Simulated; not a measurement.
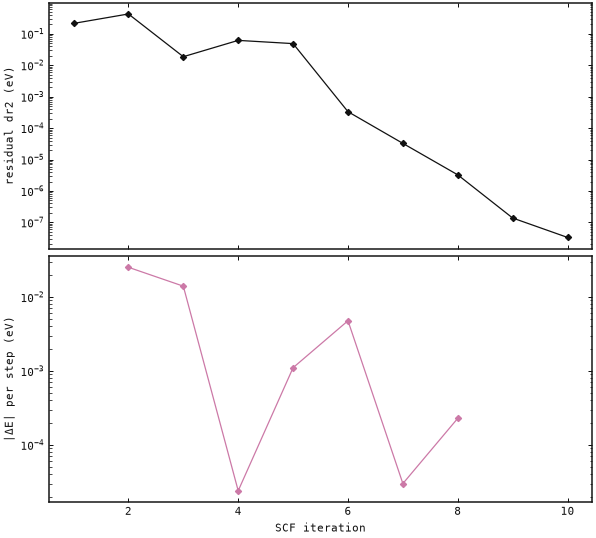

The plot shows the SCF iterations of a calculation: density residual dr2, step-to-step change of the Harris–Foulkes energy. Energy differences below 3 × 10⁻⁶ eV aren't drawn. The starting density is a sum of atomic densities corrected by a trained network.

Bi$_{3}$Te$_{2}$S (12 atoms in the cell), run with an electronic-structure code.

```
crystal:
  lattice:
    - [4.3618048036, 0.0, 0.0]
    - [-2.1809024018, 3.7774337663, 0.0]
    - [0.0, 0.0, 25.2434203321]
  atoms:
    - { symbol: Bi, position: [0.0, 0.0, 0.8819196251] }
    - { symbol: Bi, position: [0.0, 0.0, 0.1180803749] }
    - { symbol: Bi, position: [0.6666666667, 0.3333333333, 0.7159032084] }
    - { symbol: Bi, position: [0.3333333333, 0.6666666667, 0.2840967916] }
    - { symbol: Bi, position: [0.3333333333, 0.6666666667, 0.5341591594] }
    - { symbol: Bi, position: [0.6666666667, 0.3333333333, 0.4658408406] }
    - { symbol: Te, position: [0.3333333333, 0.6666666667, 0.7980680583] }
    - { symbol: Te, position: [0.6666666667, 0.3333333333, 0.2019319417] }
    - { symbol: Te, position: [0.0, 0.0, 0.6450653393] }
    - { symbol: Te, position: [0.0, 0.0, 0.3549346607] }
    - { symbol: S, position: [0.6666666667, 0.3333333333, 0.9302752796] }
    - { symbol: S, position: [0.3333333333, 0.6666666667, 0.0697247204] }
kpoints:
  mp_grid: { grid: [12, 12, 2] }
hamiltonian:
  xc: lda
  dispersion: d3bj
scf:
  occupations: { method: methfessel_paxton, width: 0.001 }
output:
  forces: true
  eigenvalues: true
  stress: true
```

Command:
```bash
dft run input.yaml --threads 1 --pin off --max-ram 2560MiB --backend cpu --events-out ev --progress --plain --runs-dir out
```

**Was self-consistency reached?**

The run converged; it took 10 iterations. The residual falls unevenly and jumps up by a factor of two or more twice on the way down.

Cost: the run behind this (12 atoms in its input) needed 91 s on one thread of Arm Neoverse V2, with a peak memory of 1.2 GiB. The host was shared, and the program was a development build.
